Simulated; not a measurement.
# Optical response of a layer of InS (model structure)

Wanted: the polarisability per area and the absorbance of a InS (model structure) sheet. The structure is a model built here, which may or may not match a known phase.

Main program and level: unnamed code; DFT, PBE, plane-wave PAW, default files, scalar-relativistic, independent-particle optical response without local fields.

## Step 1: Set-up

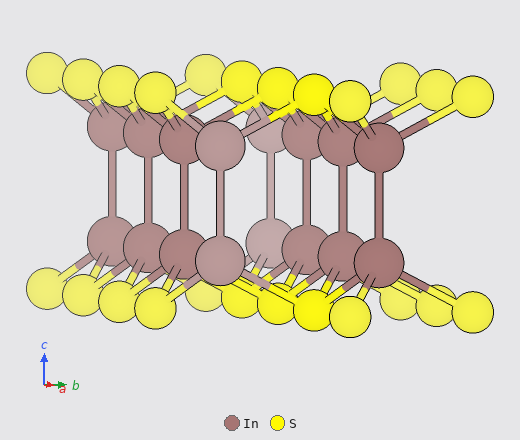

The starting structure, seen from the side, with the c axis up (indium brown, sulfur yellow). 2×1×1 cells are drawn. Some periodic images of atoms are drawn too.

The cell holds 4 atoms: 2 In and 2 S. Its edges and angles: a = 3.869 Å, b = 6.702 Å, c = 33.837 Å, α = 90.0°, β = 90.0°, γ = 30.0°. All Ga replaced by In in a single layer of GaS. Vacuum lies along c. The height across the vacuum is the one that the program set for its solve, not the one typed.

## Step 2: Relaxation

Spectra hang on bond lengths, so the cell is first brought to its minimum.

This step: DFT, PBE, plane-wave PAW, default files, scalar-relativistic, relaxation.

File input.yaml:

```yaml
crystal:
  lattice:
    - [3.86927313, 0.0, 0.0]
    - [5.80390969, 3.35088882, 0.0]
    - [0.0, 0.0, 20.65]
  atoms:
    - { symbol: In, position: [0.0, 0.0, 0.56480998] }
    - { symbol: In, position: [0.0, 0.0, 0.43519002] }
    - { symbol: S, position: [0.0, 0.66666667, 0.6215187] }
    - { symbol: S, position: [0.0, 0.66666667, 0.3784813] }
  periodic: [true, true, false]
kpoints:
  mp_grid: { grid: [13, 13, 1] }
scf:
  occupations: { method: fermi_dirac, width: 0.05 }
hamiltonian:
  xc: pbe
  pseudopotentials: { kind: paw }
output:
  forces: true
  stress: true
relax:
  f_tol: 0.02
  max_steps: 50
  cell: {}
```

Command:

```console
$ dft run input.yaml --threads 4 --pin off --max-ram 8192MiB --backend cpu --events-out ev --progress --plain --runs-dir out
```

Numbers of over 12 decimals in the logs are rounded to 6 here.

Log:

```text
Warning: crystal.periodic: the lattice vector that does not repeat stood 0.000° off the slab's normal, 20.650 Å along it as the deck builds it. The run solves the slab on a vector along the normal, 33.837 Å long, with every atom where it was (on the deck's vector they left 15.63 Å outside them, and the widest stretch free of ions among them is 2.68 Å). A fractional position that the run reports is one of the run's ce [...]
crystal.periodic: the lattice vector that does not repeat stood 0.000° off the slab's normal, 20.650 Å along it as the deck builds it. The run solves the slab on a vector along the normal, 33.837 Å long, with every atom where it was (on the deck's vector they left 15.63 Å outside them, and the widest stretch free of ions among them is 2.68 Å). A fractional position that the run reports is one of the run's cell, which [...]
Engine: dft, x86_64-unknown-linux-gnu
Pseudopotentials: kind: paw
Pseudopotential: In, paw, valence charge 13, recommended cutoff 420 eV (normal), In.paw
Pseudopotential: S, paw, valence charge 6, recommended cutoff 420 eV (normal), S.paw
Functional definition: PBE
  parameter kappa = 0.804
  parameter beta = 0.066725
  exchange = pbe_x(kappa = kappa, mu = beta*pi^2/3)
  correlation = pbe_c(beta = beta)
Crystal: 4 atoms, lattice volume = 438.720 Å³
Basis set: ecut = 420 eV, 8657 PW (Γ), exchange–correlation on 54×90×480 points (8 copies of the dense FFT grid, shifted against one another)
Bands: 23, of which v1, the nominal top of the filled ones, is band 19 counted from 1 (18 counted from 0)
Symmetry: 12 space group operations
Space group: P-6m2 (ITA 187), of the structure as read, at distance tolerance 7.6e-5 Å
k-points: 21 of 169 (time reversal used)
Non-local potential: In, projectors of the file, l = 0: 2, l = 1: 2, l = 2: 2, l = 3: 2
Non-local potential: S, projectors of the file, l = 0: 2, l = 1: 2, l = 2: 2
PAW form: soft (Blöchl's): semilocal exchange-correlation on the pseudo side does not see the compensation charge
PAW one-centre angular grid: In, 590 points (default); XC on 64 Gauss nodes
PAW one-centre angular grid: S, 110 points (default); XC on 64 Gauss nodes
Initial density: superposition of atomic densities (neutral atoms: chi_scale 0, normalization atom), corrected by the library's trained network
Initial wavefunctions: pseudopotential atomic-orbital guess
Functional: x = pbe(κ = 0.804, μ = 0.219515), c = pbe(β = 0.066725)
SCF iter   1: F=—  HF=-13001.860987 eV  |F-HF|=—  |Δ(HF+E_count)|=         —  Δρ=9.66e-4  dr2=6.36e-3  ethr=1.77e-3  ⟨swp⟩=12.0  Hψ=3569  notcnv=0
preconditioner: auto → Resta (q_TF=auto, 1.815 Å⁻¹)  ε∞=1.7  [insulator: Δε(μ)=1.897 eV  Ē_g=13.481 eV  σ=0.050 eV  W_gap=1.00  n_scr=18 (ndim 8)  ℏωp=10.9 eV  f_vac=0.743  D(μ)=0.00/eV (n_scr^D=0)  ε∞_Penn≈1.7  vacuum switching on, ρ_ref=1.3e-2 e/Å³]
SCF iter   2: F=—  HF=-13001.860930 eV  |F-HF|=—  |Δ(HF+E_count)|=   5.72e-5  Δρ=3.01e-4  dr2=8.74e-4  ethr=1.67e-5  ⟨swp⟩=3.6  Hψ=1484  notcnv=0
SCF iter   3: F=—  HF=-13001.861244 eV  |F-HF|=—  |Δ(HF+E_count)|=   3.14e-4  Δρ=1.92e-4  dr2=3.11e-4  ethr=2.30e-6  ⟨swp⟩=3.1  Hψ=971  notcnv=0
SCF iter   4: F=—  HF=-13001.861422 eV  |F-HF|=—  |Δ(HF+E_count)|=   1.78e-4  Δρ=7.08e-5  dr2=2.51e-5  ethr=8.19e-7  ⟨swp⟩=3.5  Hψ=961  notcnv=0
SCF iter   5: F=—  HF=-13001.861695 eV  |F-HF|=—  |Δ(HF+E_count)|=   2.73e-4  Δρ=1.65e-5  dr2=1.03e-6  ethr=6.60e-8  ⟨swp⟩=3.0  Hψ=794  notcnv=0
SCF iter   6: F=-13001.861698 eV  HF=-13001.861698 eV  |F-HF|=1.98e-7  |Δ(HF+E_count)|=   3.23e-6  Δρ=4.38e-6  dr2=8.07e-8  ethr=2.63e-10  ⟨swp⟩=5.0  Hψ=3078  notcnv=0
SCF 1 converged in 6 iterations: F = -13001.861698 eV  dr2 = 8.07e-8
  greatest PAW one-centre occupation: 0.982 electrons in one spin orbital (limit 2), on the In atom at site 0 (counted from 0), in its partial waves of l = 2
relax step   1: F+E_penalty+E_count = -13001.86169801 eV  Δ(F+E_penalty+E_count) = +0.000e0 eV  max|allowed force component| = 6.285e-1 eV/Å  Δτ_max = 0.0000 Å  P = +1.736 N/m  Ω = 438.720 Å³  fix = [c, alpha, beta]  reactions: c +0.000 N/m  (6 SCF iters, dr2 threshold 1.00e-7 eV, accepted)
Crystal: 4 atoms, lattice volume = 445.692 Å³
Basis set: ecut = 420 eV, 8801 PW (Γ), exchange–correlation on 54×90×480 points (8 copies of the dense FFT grid, shifted against one another)
Initial density: handed on by an earlier stage of this run
Initial wavefunctions: those handed on with the density
iter 1 solved again at ethr=2.81e-4 eV; its pass at ethr=3.10e-3 eV (dr2=1.07e-1 eV) is discarded
SCF iter   1: F=—  HF=-13001.890820 eV  |F-HF|=—  |Δ(HF+E_count)|=         —  Δρ=5.89e-3  dr2=1.06e-1  ethr=2.81e-4  ⟨swp⟩=2.1  Hψ=4386  notcnv=0
preconditioner: auto → Resta (q_TF=auto, 1.810 Å⁻¹)  ε∞=1.7  [insulator: Δε(μ)=1.636 eV  Ē_g=13.243 eV  σ=0.050 eV  W_gap=1.00  n_scr=18 (ndim 8)  ℏωp=10.8 eV  f_vac=0.730  D(μ)=0.00/eV (n_scr^D=0)  ε∞_Penn≈1.7  vacuum switching on, ρ_ref=1.3e-2 e/Å³]
SCF iter   2: F=—  HF=-13001.877169 eV  |F-HF|=—  |Δ(HF+E_count)|=   1.37e-2  Δρ=2.47e-3  dr2=3.11e-2  ethr=2.80e-4  ⟨swp⟩=3.1  Hψ=1028  notcnv=0
SCF iter   3: F=—  HF=-13001.875755 eV  |F-HF|=—  |Δ(HF+E_count)|=   1.41e-3  Δρ=1.57e-3  dr2=1.31e-2  ethr=8.17e-5  ⟨swp⟩=3.0  Hψ=1069  notcnv=0
SCF iter   4: F=—  HF=-13001.874892 eV  |F-HF|=—  |Δ(HF+E_count)|=   8.63e-4  Δρ=2.67e-4  dr2=2.52e-4  ethr=3.45e-5  ⟨swp⟩=2.3  Hψ=713  notcnv=0
SCF iter   5: F=—  HF=-13001.875234 eV  |F-HF|=—  |Δ(HF+E_count)|=   3.42e-4  Δρ=1.15e-4  dr2=4.38e-5  ethr=6.64e-7  ⟨swp⟩=3.1  Hψ=1161  notcnv=0
SCF iter   6: F=—  HF=-13001.875247 eV  |F-HF|=—  |Δ(HF+E_count)|=   1.28e-5  Δρ=3.43e-5  dr2=7.48e-6  ethr=1.15e-7  ⟨swp⟩=2.3  Hψ=973  notcnv=0
SCF iter   7: F=—  HF=-13001.875246 eV  |F-HF|=—  |Δ(HF+E_count)|=   5.17e-7  Δρ=1.32e-5  dr2=6.52e-7  ethr=1.97e-8  ⟨swp⟩=2.6  Hψ=947  notcnv=0
SCF iter   8: F=-13001.875246 eV  HF=-13001.875246 eV  |F-HF|=1.55e-8  |Δ(HF+E_count)|=   2.24e-7  Δρ=2.62e-6  dr2=4.28e-8  ethr=1.05e-9  ⟨swp⟩=6.4  Hψ=2292  notcnv=0
SCF 2 converged in 8 iterations: F = -13001.875246 eV  dr2 = 4.28e-8
relax step   2: F+E_penalty+E_count = -13001.87524605 eV  Δ(F+E_penalty+E_count) = -1.355e-2 eV  max|allowed force component| = 5.579e-1 eV/Å  Δτ_max = 0.1949 Å  P = +0.309 N/m  Ω = 445.692 Å³  energy of the carried Pulay correction = -3.391e-4 eV  fix = [c, alpha, beta]  reactions: c +0.000 N/m  (8 SCF iters, dr2 threshold 4.00e-7 eV, accepted)
Crystal: 4 atoms, lattice volume = 447.870 Å³
Basis set: ecut = 420 eV, 8873 PW (Γ), exchange–correlation on 54×90×480 points (8 copies of the dense FFT grid, shifted against one another)
iter 1 solved again at ethr=4.36e-5 eV; its pass at ethr=3.10e-3 eV (dr2=1.66e-2 eV) is discarded
SCF iter   1: F=—  HF=-13001.940415 eV  |F-HF|=—  |Δ(HF+E_count)|=         —  Δρ=2.39e-3  dr2=1.70e-2  ethr=4.36e-5  ⟨swp⟩=3.1  Hψ=4046  notcnv=0
preconditioner: auto → Resta (q_TF=auto, 1.809 Å⁻¹)  ε∞=1.7  [insulator: Δε(μ)=1.669 eV  Ē_g=13.264 eV  σ=0.050 eV  W_gap=1.00  n_scr=18 (ndim 8)  ℏωp=10.8 eV  f_vac=0.738  D(μ)=0.00/eV (n_scr^D=0)  ε∞_Penn≈1.7  vacuum switching on, ρ_ref=1.3e-2 e/Å³]
SCF iter   2: F=—  HF=-13001.938372 eV  |F-HF|=—  |Δ(HF+E_count)|=   2.04e-3  Δρ=1.05e-3  dr2=4.80e-3  ethr=4.36e-5  ⟨swp⟩=2.0  Hψ=934  notcnv=0
SCF iter   3: F=—  HF=-13001.938145 eV  |F-HF|=—  |Δ(HF+E_count)|=   2.27e-4  Δρ=6.25e-4  dr2=2.11e-3  ethr=1.26e-5  ⟨swp⟩=3.2  Hψ=918  notcnv=0
SCF iter   4: F=—  HF=-13001.937966 eV  |F-HF|=—  |Δ(HF+E_count)|=   1.79e-4  Δρ=8.34e-5  dr2=3.42e-5  ethr=5.55e-6  ⟨swp⟩=2.7  Hψ=755  notcnv=0
SCF iter   5: F=—  HF=-13001.938096 eV  |F-HF|=—  |Δ(HF+E_count)|=   1.29e-4  Δρ=3.59e-5  dr2=4.24e-6  ethr=9.00e-8  ⟨swp⟩=3.2  Hψ=1079  notcnv=0
SCF iter   6: F=—  HF=-13001.938098 eV  |F-HF|=—  |Δ(HF+E_count)|=   2.19e-6  Δρ=1.18e-5  dr2=5.74e-7  ethr=1.12e-8  ⟨swp⟩=2.6  Hψ=969  notcnv=0
SCF iter   7: F=-13001.938098 eV  HF=-13001.938098 eV  |F-HF|=1.16e-8  |Δ(HF+E_count)|=   2.27e-7  Δρ=3.28e-6  dr2=4.31e-8  ethr=1.05e-9  ⟨swp⟩=6.1  Hψ=2280  notcnv=0
SCF 3 converged in 7 iterations: F = -13001.938098 eV  dr2 = 4.31e-8
  greatest PAW one-centre occupation: 0.982 electrons in one spin orbital (limit 2), on the In atom at site 1 (counted from 0), in its partial waves of l = 2
relax step   3: F+E_penalty+E_count = -13001.93809772 eV  Δ(F+E_penalty+E_count) = -6.285e-2 eV  max|allowed force component| = 2.137e-1 eV/Å  Δτ_max = 0.0844 Å  P = +0.279 N/m  Ω = 447.870 Å³  energy of the carried Pulay correction = -4.439e-4 eV  fix = [c, alpha, beta]  reactions: c +0.000 N/m  (7 SCF iters, dr2 threshold 4.00e-7 eV, accepted)
[...]
relax step   4: F+E_penalty+E_count = -13001.94368089 eV  Δ(F+E_penalty+E_count) = -5.583e-3 eV  max|allowed force component| = 3.221e-2 eV/Å  Δτ_max = 0.0245 Å  P = -0.144 N/m  Ω = 451.606 Å³  energy of the carried Pulay correction = -6.226e-4 eV  fix = [c, alpha, beta]  reactions: c -0.000 N/m  (5 SCF iters, dr2 threshold 4.00e-7 eV, accepted)
[...]
relax step   5: F+E_penalty+E_count = -13001.94381224 eV  Δ(F+E_penalty+E_count) = -1.314e-4 eV  max|allowed force component| = 3.715e-2 eV/Å  Δτ_max = 0.0110 Å  P = +0.026 N/m  Ω = 451.503 Å³  energy of the carried Pulay correction = -6.177e-4 eV  fix = [c, alpha, beta]  reactions: c +0.000 N/m  (6 SCF iters, dr2 threshold 6.48e-8 eV, accepted)
[...]
relax step   6: F+E_penalty+E_count = -13001.94399734 eV  Δ(F+E_penalty+E_count) = -1.851e-4 eV  max|allowed force component| = 2.209e-3 eV/Å  Δτ_max = 0.0045 Å  P = -0.016 N/m  Ω = 451.067 Å³  energy of the carried Pulay correction = -5.969e-4 eV  fix = [c, alpha, beta]  reactions: c -0.000 N/m  (5 SCF iters, dr2 threshold 8.63e-8 eV, accepted)
Basis set: ecut = 420 eV, 8945 PW (Γ), exchange–correlation on 54×96×480 points (8 copies of the dense FFT grid, shifted against one another)
Initial wavefunctions: pseudopotential atomic-orbital guess (no wavefunctions were taken with the density)
iter 1 solved again at ethr=1.90e-7 eV; its pass at ethr=3.10e-3 eV (dr2=7.22e-5 eV) is discarded
SCF iter   1: F=—  HF=-13001.944431 eV  |F-HF|=—  |Δ(HF+E_count)|=         —  Δρ=2.12e-5  dr2=3.90e-7  ethr=1.90e-7  ⟨swp⟩=5.1  Hψ=5730  notcnv=0
preconditioner: auto → Resta (q_TF=auto, 1.806 Å⁻¹)  ε∞=1.7  [insulator: Δε(μ)=1.648 eV  Ē_g=13.284 eV  σ=0.050 eV  W_gap=1.00  n_scr=18 (ndim 8)  ℏωp=10.8 eV  f_vac=0.739  D(μ)=0.00/eV (n_scr^D=0)  ε∞_Penn≈1.7  vacuum switching on, ρ_ref=1.3e-2 e/Å³]
SCF iter   2: F=—  HF=-13001.944560 eV  |F-HF|=—  |Δ(HF+E_count)|=   1.29e-4  Δρ=9.47e-6  dr2=9.28e-8  ethr=1.03e-9  ⟨swp⟩=3.3  Hψ=1232  notcnv=0
SCF iter   3: F=—  HF=-13001.944569 eV  |F-HF|=—  |Δ(HF+E_count)|=   8.81e-6  Δρ=3.36e-6  dr2=5.56e-8  ethr=2.44e-10  ⟨swp⟩=3.2  Hψ=1023  notcnv=0
SCF iter   4: F=—  HF=-13001.944570 eV  |F-HF|=—  |Δ(HF+E_count)|=   1.54e-6  Δρ=1.13e-6  dr2=9.07e-9  ethr=1.46e-10  ⟨swp⟩=3.4  Hψ=956  notcnv=0
SCF iter   5: F=—  HF=-13001.944571 eV  |F-HF|=—  |Δ(HF+E_count)|=   3.57e-7  Δρ=2.43e-7  dr2=1.90e-10  ethr=2.39e-11  ⟨swp⟩=3.0  Hψ=960  notcnv=0
SCF iter   6: F=-13001.944571 eV  HF=-13001.944571 eV  |F-HF|=8.99e-10  |Δ(HF+E_count)|=   2.95e-8  Δρ=6.01e-8  dr2=1.09e-11  ethr=1.00e-12  ⟨swp⟩=7.7  Hψ=3710  notcnv=0
SCF 7 converged in 6 iterations: F = -13001.944571 eV  dr2 = 1.09e-11
relax step   7: F+E_penalty+E_count = -13001.94457086 eV  Δ(F+E_penalty+E_count) = -5.735e-4 eV  max|allowed force component| = 2.052e-3 eV/Å  Δτ_max = 0.0000 Å  P = -0.019 N/m  Ω = 451.067 Å³  fix = [c, alpha, beta]  reactions: c -0.000 N/m  stress off target by 1.86e-2 N/m on what of the cell is left free  SCF on the basis re-selected at this cell (its energy is not comparable with the rows above)  (6 SCF iters)
basis re-selected at this cell: Δ(F+E_penalty+E_count) = -5.735e-4 eV, ΔP = -0.002 N/m vs the last step (what re-selecting the basis moved, of the pressure what is left beyond the Pulay correction that the steps carried, after the strain that the cell walked since its last selection, with what the two solves' SCF thresholds leave and, on support functions, any second-order correction that the steps lacked; it is no measure of the basis error at this ecutwfc). The dense FFT grid was sized anew with the basis: this SCF ran on 27×48×240 points, the steps before it on 27×45×240, so part of this shift can come from that change (see relax.cell in the input reference). [rest of the remark cut]
SCF converged after 6 iterations
Free energy (F): -13001.944571 eV
Harris-Foulkes:  -13001.944571 eV  (|F-HF|=8.99e-10)
Internal energy: -13001.944571 eV  (E = F + TS)
E sigma→0 (E₀):  -13001.944571 eV
Fermi energy:    -5.437617 eV
--- Per-component energies (eV) ---
  E_band       = -595.549020
  E_kinetic    = 696.782273
  E_local      = -63916.911906  (includes V_loc(G=0)·N_el)
  E_nonlocal   = 792.242825
  E_hartree    = 31410.961952
  E_xc         = -622.925937
  E_vxc        = -370.921683  (∫ρ·V_xc dr)
  E_paw        = -9511.776264  (= ΣΔE_a)
  E_vpaw       = -618.664273  (= ΣTr[D̂ρ^β])
  E_aug_tail   = 0.000055  (compensation charges beyond the density's cutoff)
  E_ewald      = 28149.682431
  E_smearing   = -0.000000  (= −TS)
  E_closure    = -0.000000  (closes the sum)
  Σ components = -13001.944571   (vs F -13001.944571, Δ=0.00e0)
--- Forces (eV/Å), atoms counted from 1 ---
  atom   1  In    -0.00000000    -0.00000000    -0.00205162
  atom   2  In    -0.00000000    -0.00000000     0.00205162
  atom   3  S      0.00000000     0.00000000     0.00042008
  atom   4  S      0.00000000     0.00000000    -0.00042008
  max |Σ_I F_I| component: 5.55e-17 eV/Å
--- 2D stress c σ (N/m, compression-positive) ---
       -0.018636      -0.000000       0.000000
       -0.000000      -0.018636       0.000000
        0.000000       0.000000       0.000000
  P = ½ c Tr σ = -0.0186 N/m
--- Relaxed structure (6 steps of the walk, 6 accepted, 1 SCFs on fresh bases) ---
  F+E_penalty+E_count = -13001.94457086 eV   max|allowed force component| = 2.052e-3 eV/Å   (the final SCF, on the basis selected at the relaxed cell)
  cell:  # Å, volume = 451.0671 Å³
    - [3.923345, 2.9270918767361428e-9, 0.0]
    - [5.885017, 3.397716, 0.0]
    - [0.0, 0.0, 33.83744462]
  atoms:
    - { symbol: In, position: [0.0, -3.70074342231036e-17, 0.346913] }
    - { symbol: In, position: [0.0, -3.70074342231036e-17, 0.263358] }
    - { symbol: S, position: [-4.440892098500626e-16, 0.666667, 0.381642] }
    - { symbol: S, position: [-4.440892098500626e-16, 0.666667, 0.228629] }
```

It took 23 s on 4 threads of Intel Xeon 6975P-C (Granite Rapids), shared host; peak memory 0.84 GiB.

With the open boundary the program solves in a cell lengthened to 33.8 Å along the normal; volumes below are of that cell.

Step by step:

```csv
step,energy less that of the first step (eV),largest force component (eV/Å),volume (Å³)
1,0.0000,0.6285,438.72
2,-0.0135,0.5579,445.69
3,-0.0764,0.2137,447.87
4,-0.0820,0.0322,451.61
5,-0.0821,0.0372,451.50
6,-0.0823,0.0022,451.07
7*,-0.0829,0.0021,451.07
```

Relaxation steps marked * repeat the geometry before them on a plane-wave basis chosen anew for their cell, so energy and pressure can jump there.

Forces are held to the 12 operations that the run works with; a distortion that breaks them can't arise in this run.

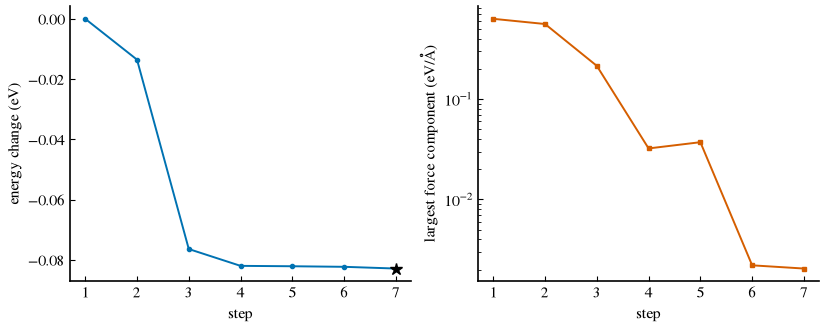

Energy and largest force along the relaxation. Stars mark steps on a basis chosen anew.

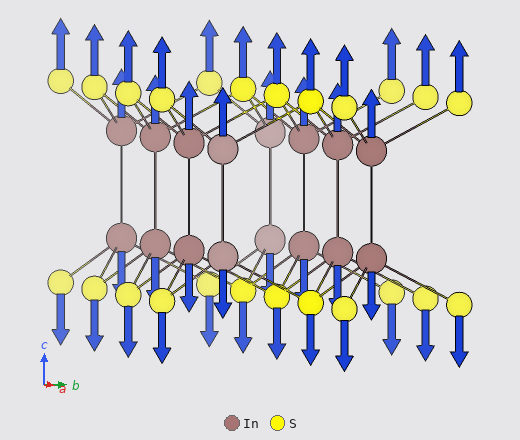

Displacements in the relaxation, exaggerated, measured against the changing cell; the longest in the cell stands for 0.08 Å. 2×1×1 cells are drawn. Some periodic images of atoms are drawn too.

```csv
cell as run,before,after,change
a (Å),3.869,3.923,+1.4 %
b (Å),6.702,6.795,+1.4 %
```

The atoms that moved most (Å, along periodic axes as changes of fractional coordinates times the final cell, across vacuum about the mean position):

```csv
atom,dx,dy,dz,length
S4,0.000,0.000,-0.079,0.079
S3,0.000,0.000,0.079,0.079
In1,0.000,0.000,0.075,0.075
In2,0.000,0.000,-0.075,0.075
```

Final coordinates:

```xyz
4
Lattice="3.9233 0.0000 0.0000 5.8850 3.3977 0.0000 0.0000 0.0000 33.8374" Properties=species:S:1:pos:R:3
In    0.0000    0.0000   11.7386
In    0.0000    0.0000    8.9114
S     3.9233    2.2651   12.9138
S     3.9233    2.2651    7.7362
```

The relaxation ends with a largest force component of 0.0021 eV/Å.

(Part 1 of 2 ends here.)

[Logs are printed without paths, hosts, clocks, repeated set-up lines and the standing remarks that a program may print on its own settings, such as how far it seeks lower states.]

[Hosts, paths, dates, database ids (printed as entryN), source tags and the programs' standing remarks are cut or masked in the printed files.]
